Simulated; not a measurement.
**A Fermi-surface study of a Ta$_{2}$CS$_{2}$ monolayer (space group of the slab cell P-3m1)**

```
Ta C S
1.0
     3.28784    0.00000    0.00000
    -1.64392    2.84736    0.00000
     0.00000    0.00000   18.57182
Ta C S
2 1 2
Cartesian
  1.6439 0.9491 8.1024
  0.0000 1.8982 10.4695
  0.0000 0.0000 9.2859
  1.6439 0.9491 12.0718
  0.0000 1.8982 6.5000
```

All numbers here come from DFT PBE, spin-orbit coupling, plane waves, PAW; levels and slopes on a dense k mesh at the converged density. Non-magnetic. With an inversion centre and no moment every band is doubly degenerate; a pair is shown and named once. Mesh 48×48×1, interpolated with the band slopes. Cell and positions as given, without relaxation. The cell comes from a database of computed structures, not from a measurement.

## 1. The sheets

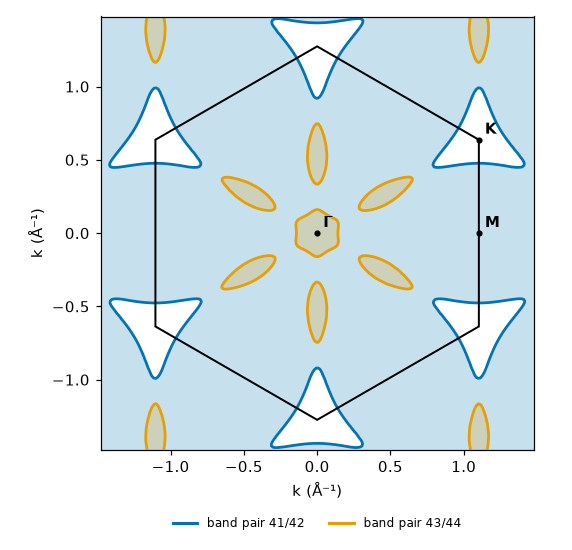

Computed Fermi surface of this layer. Contours mark where each band crosses the level; filled states are shaded.

Q: What does each sheet look like, and where are the electron and hole pockets?

A: Two doubly degenerate bands cross the Fermi level.

Band pair 41/42: two hole pockets centred at K (each 3.8 % of the zone).
Band pair 43/44: one electron pocket centred at Γ (1.7 % of the zone) and six electron pockets on the K–Γ line (each 1.0 % of the zone).

Q: How large is the density of states at the Fermi level?

A: The density of states at the Fermi level is 1.3 states/eV per primitive cell.

## 2. Shifting the Fermi level

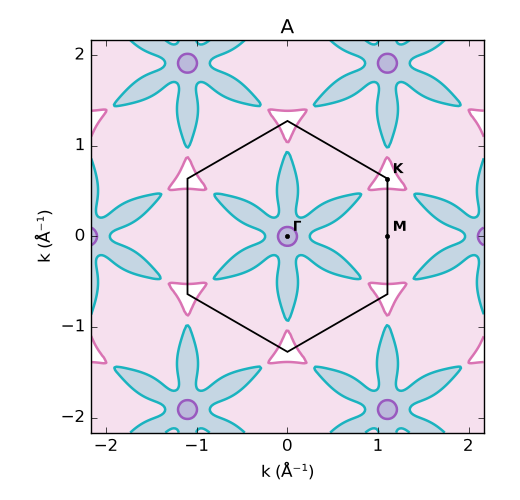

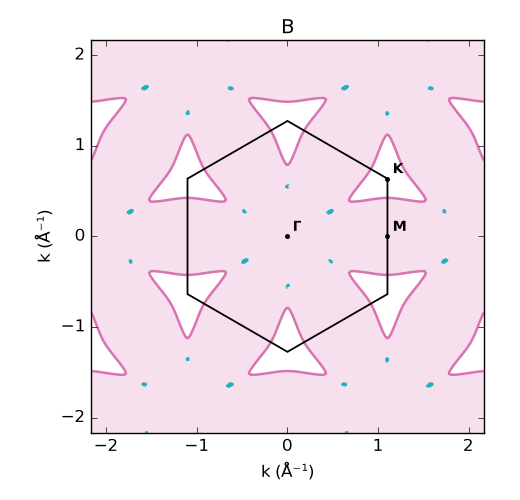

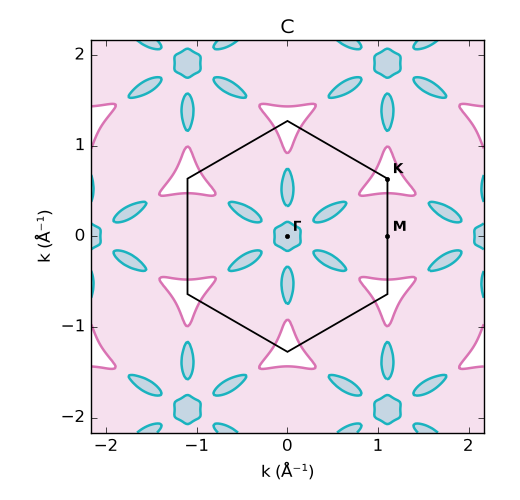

Constant-energy contours of this layer at the Fermi level, 0.25 eV below it and 0.25 eV above it, in shuffled order (rigid bands, one colour a band; states under the level are shaded).

Q: Order the panels by energy.

A: B lies 0.25 eV below, C is the Fermi surface and A lies 0.25 eV above: electron regions grow and hole regions shrink with energy.

Q: What does the calculation give for the electrons per cell that each shift takes, and for the density of states?

A: Lowering the level removes 0.27 electrons per primitive cell and raising it adds 0.38. The density of states goes from 0.83 through 1.3 to 1.5 states/eV.

## 3. Cuts and bands

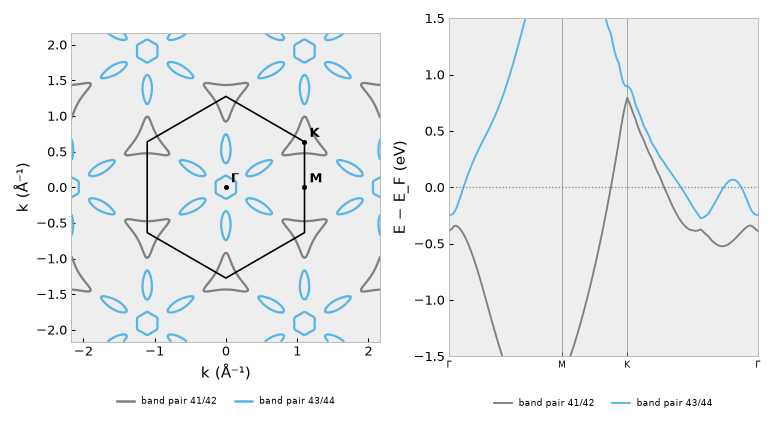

This layer: cut through the Fermi surface in the plane of the sheet, and the bands that cross the Fermi level.

Q: Give each band's level at the labelled points, in eV from the Fermi level.

A:
```tsv
band	Γ	K	M
band pair 41/42	−0.39	+0.79	below
band pair 43/44	−0.24	+0.90	above
```

Negative values are filled states; "above" and "below" lie outside the plotted window.

Necks and pockets thinner than about two mesh steps aren't resolved, so separate pockets may in truth be joined.

The run (self-consistency and the dense mesh) took 6.4 min on 2 threads of Intel(R) Xeon(R) Platinum 8259CL CPU @ 2.50GHz (Skylake/Cascade Lake) (shared host), peak memory 2.1 GiB.
